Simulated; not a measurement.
# CH₅AlSSi: trial inputs and their diagnosis

3 inputs were typed for CH₅AlSSi. Each is run as it stands; the log then has to tell whether the result can be used.

Computed with an electronic-structure code, Gaussian basis. Level: the settings change from run to run.

### Step 1. The relaxed structure

The structure was relaxed beforehand with PBE0-D4 in a triple-zeta def2 set.

9 atoms, charge 0, spin multiplicity 1.

Atoms are counted from 1 here; the program's logs count them from 0.

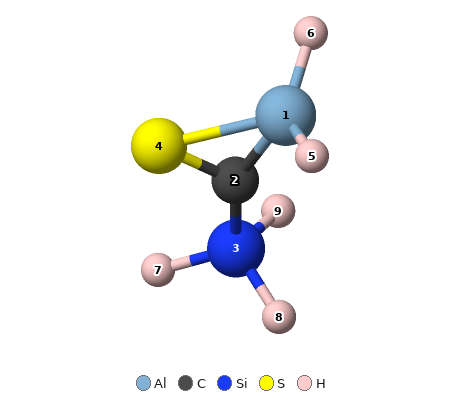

The geometry (aluminium light blue, carbon dark grey, silicon blue, sulfur yellow, hydrogen pink); atoms are numbered from 1 in the order of the file.

### Step 2. Input 1

Input file in.yaml:

```yaml
crystal:
  periodic: [false, false, false]
  atoms:
    - {symbol: Al, position_ang: [-2.107870, 3.137498, -2.350271]}
    - {symbol: C, position_ang: [0.511488, 0.255130, -0.412951]}
    - {symbol: Si, position_ang: [1.277616, -2.772553, 2.244351]}
    - {symbol: S, position_ang: [2.915067, 1.789173, -2.632243]}
    - {symbol: H, position_ang: [-3.977449, 1.977855, -5.046035]}
    - {symbol: H, position_ang: [-2.612028, 6.149986, -0.683502]}
    - {symbol: H, position_ang: [4.404275, -3.722278, 2.177085]}
    - {symbol: H, position_ang: [-0.694660, -5.256176, 1.453850]}
    - {symbol: H, position_ang: [0.478262, -1.660496, 5.212097]}
basis:
  gaussian: {orbitals: def2-SVP}
total_charge: -1
magnetization: {spin_polarized: true, initial_magnetization: 1}
hamiltonian: {xc: {name: wB97}}
```

Command:

```bash
$ dft run in.yaml --threads 2 --pin off --events-out ev --progress --plain --max-ram 4352MiB
```

Output:

```text
Functional definition: wB97
  name "wB97"
  cite "Chai & Head-Gordon, J. Chem. Phys. 128, 084106 (2008) doi:10.1063/1.2834918"
  cite "Becke, J. Chem. Phys. 107, 8554 (1997) doi:10.1063/1.475007"
  parameter omega = 0.4/bohr
  parameter cx1 = 1.13116
  parameter cx2 = -2.74915
  parameter cx3 = 12.0900
  parameter cx4 = -5.71642
  parameter css1 = -2.55352
  parameter css2 = 11.8926
  parameter css3 = -26.9452
  parameter css4 = 17.0927
  parameter cos1 = 3.99051
  parameter cos2 = -17.0066
  parameter cos3 = 1.07292
  parameter cos4 = 8.88211
  # The coefficients of nought are those of the uniform gas.
  exchange = spin_sum(e_x_unif_sr(omega)*poly(b97_u_x, 1, cx1, cx2, cx3, cx4)) + exact_x_lr(omega)
  correlation = spin_sum(e_c_pw_same_spin*poly(b97_u_same, 1, css1, css2, css3, css4))
      + integral(e_c_pw_opposite_spin*poly(b97_u_opposite, 1, cos1, cos2, cos3, cos4))
1042 factors; their error is unknown
394 factors; integrals over basis functions are off by at most 1.1e-4 eV
mean field evaluation 1: about -26353.6144 eV, gradient 3.1e1 eV
mean field evaluation 2: about -26141.8226 eV, gradient 1.4e2 eV
mean field evaluation 4: about -26217.1340 eV, gradient 1.1e2 eV
mean field evaluation 8: about -26386.7443 eV, gradient 5.5e0 eV
mean field evaluation 16: about -26391.8457 eV, gradient 1.7e-1 eV
mean field evaluation 32: about -26391.8547 eV, gradient 7.0e-6 eV
mean field evaluation 64: about -26390.9390 eV, gradient 1.8e-1 eV
mean field evaluation 96: about -26391.8230 eV, gradient 1.0e-3 eV
mean field evaluation 128: about -26390.8201 eV, gradient 5.7e-1 eV
mean field evaluation 160: about -26386.2759 eV, gradient 2.4e1 eV
Error: SIGTERM received: run cancelled behind 185 evaluations of the mean field
```

Wall time 91 s (2 threads of Arm Neoverse V1, shared host).

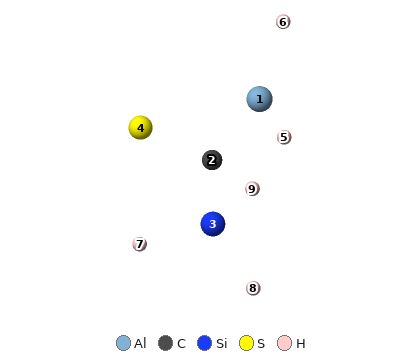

The geometry of this input.

**Diagnosis.** The run hit its time limit. The geometry is stretched to more than twice its size. The shortest distance is 3.27 Å (Si3–H7), against 1.49 Å in the relaxed molecule. It also asks for charge -1 and multiplicity 2, another species or state than the molecule above. Fix: use the relaxed coordinates, and set charge and spin to those of the species named.

### Step 3. Input 2

Input file in.yaml:

```yaml
crystal:
  periodic: [true, true, true]
  atoms:
    - {symbol: Al, position_ang: [-0.958123, 1.426135, -1.068305]}
    - {symbol: C, position_ang: [0.232495, 0.115968, -0.187705]}
    - {symbol: Si, position_ang: [0.580734, -1.260251, 1.020160]}
    - {symbol: S, position_ang: [1.325030, 0.813260, -1.196474]}
    - {symbol: H, position_ang: [-1.807931, 0.899025, -2.293652]}
    - {symbol: H, position_ang: [-1.187286, 2.795448, -0.310683]}
    - {symbol: H, position_ang: [2.001943, -1.691944, 0.989584]}
    - {symbol: H, position_ang: [-0.315754, -2.389171, 0.660841]}
    - {symbol: H, position_ang: [0.217392, -0.754771, 2.369135]}
basis:
  gaussian: {orbitals: def2-SVPD}
hamiltonian: {xc: {name: r2SCAN}}
accuracy: high
output: {forces: true}
```

Launched as before.

Output:

```text
Error: YAML parse error: error: line 2 column 3: crystal: missing field `lattice` (a structure is typed as `lattice` and `atoms`, a molecule's as `atoms` in Å alone, or read from a run's directory, `checkpoint`)
 --> <input>:2:3
  |
1 | crystal:
2 |   periodic: [true, true, true]
  |   ^ crystal: missing field `lattice` (a structure is typed as `lattice` and `atoms`, a molecule's as `atoms` in Å alone, or read from a run's directory, `checkpoint`)
3 |   atoms:
4 |     - {symbol: Al, position_ang: [-0.958123, 1.426135, -1.068305]}
  |
```

It took 0.05 s on 2 threads of Arm Neoverse V1, shared host.

What is wrong: Refused before any calculation. The molecule is marked periodic without a cell. Cure: set periodic to false, or give a lattice.

### Step 4. Input 3

Input file in.yaml:

```yaml
crystal:
  periodic: [false, false, false]
  atoms:
    - {symbol: Al, position_ang: [-0.954520, 1.353770, -1.069770]}
    - {symbol: C, position_ang: [0.160971, -0.071041, -0.246739]}
    - {symbol: Si, position_ang: [0.710925, -1.530644, 1.135878]}
    - {symbol: S, position_ang: [1.252440, 0.899820, -1.343915]}
    - {symbol: H, position_ang: [-1.796964, 0.920802, -2.234136]}
    - {symbol: H, position_ang: [-1.289137, 2.951005, -0.279218]}
    - {symbol: H, position_ang: [1.955539, -1.758203, 1.094180]}
    - {symbol: H, position_ang: [-0.440013, -2.432550, 0.585240]}
    - {symbol: H, position_ang: [0.177189, -0.796485, 2.369655]}
basis:
  gaussian: {orbitals: 6-31G, fitting: {mean_field: cc-pVTZ-jkfit}}
hamiltonian: {xc: {name: PBE-QIDH}}
relax: {f_tol: 0.001, max_steps: 1}
output: {forces: true}
```

The command is unchanged.

Output:

```text
Functional definition: PBE-QIDH
  name "PBE-QIDH"
  cite "Brémond, Sancho-García, Pérez-Jiménez & Adamo, J. Chem. Phys. 141, 031101 (2014) doi:10.1063/1.4890314"
  cite "Perdew, Burke & Ernzerhof, Phys. Rev. Lett. 77, 3865 (1996) doi:10.1103/PhysRevLett.77.3865"
  parameter a = 3^(-1/3)
  parameter c = 1/3
  exchange = (1 - a)*pbe_x + a*exact_x
  correlation = (1 - c)*pbe_c + c*(mp2_os + mp2_ss)
592 factors; integrals over basis functions are off by at most 1.3e-3 eV
mean field evaluation 1: about -26395.5529 eV, gradient 1.0e1 eV
mean field evaluation 2: about -26395.5526 eV, gradient 1.0e1 eV
mean field evaluation 4: about -26396.1375 eV, gradient 3.4e0 eV
mean field evaluation 8: about -26396.1790 eV, gradient 3.3e-2 eV
mean field evaluation 16: about -26396.1790 eV, gradient 1.3e-5 eV
mean field -26396.17896402 eV, -970.0416849549 hartree, gradient 6.6e-6 eV, S^2 0.000000; 0 other end points of the search recorded, 0 dependent functions left out
16 core orbitals not correlated: weight in the atoms' cores, before any rotation towards them, 1.000 or more for the frozen orbitals, at most 0.000 for the correlated occupied ones
reference -26396.17897850 eV, -970.0416854870 hartree; 11, 11 occupied and 31, 31 virtual orbitals, 592 factors
second order -7.94207105 eV of doubles, -0.00000000 eV of singles
the calculation of the forces begins
relax step   1: F+E_penalty+E_count = -26398.82632103 eV  Δ(F+E_penalty+E_count) = +0.000e0 eV  max|allowed force component| = 9.041e0 eV/Å  Δτ_max = 0.0000 Å  (46 SCF iters, accepted)
Error: geometry relaxation did not converge after 1 steps: max|allowed force component| = 9.04e0 eV/Å (threshold 1.0e-3). Raise `relax.max_steps` over both its present limit and 1, loosen `relax.f_tol`, or start from a geometry closer to equilibrium. Where this run's directory can be resumed (`checkpoint.write`), a resume goes on for up to `relax.max_steps` more
```

It took 3.3 s on 2 threads of Arm Neoverse V1, shared host.

Diagnosis: It stopped unconverged. The relaxation is allowed too few steps for its threshold. The start was also shaken off the relaxed geometry, so there is far to go. Its coordinates are also moved off the relaxed structure. Cure: raise relax.max_steps.

### Step 5. Summary

```
input             level          ended                                                      cause    time
    1     wB97/def2-SVP        timeout      the geometry is stretched to more than twice its size    91 s
    2  r2SCAN/def2-SVPD        refused             the molecule is marked periodic without a cell  0.05 s
    3    PBE-QIDH/6-31G  not converged  the relaxation is allowed too few steps for its threshold   3.3 s
```

**Reading.** 1 timeout, 1 refused, 1 not converged. A refusal costs next to no computing time.
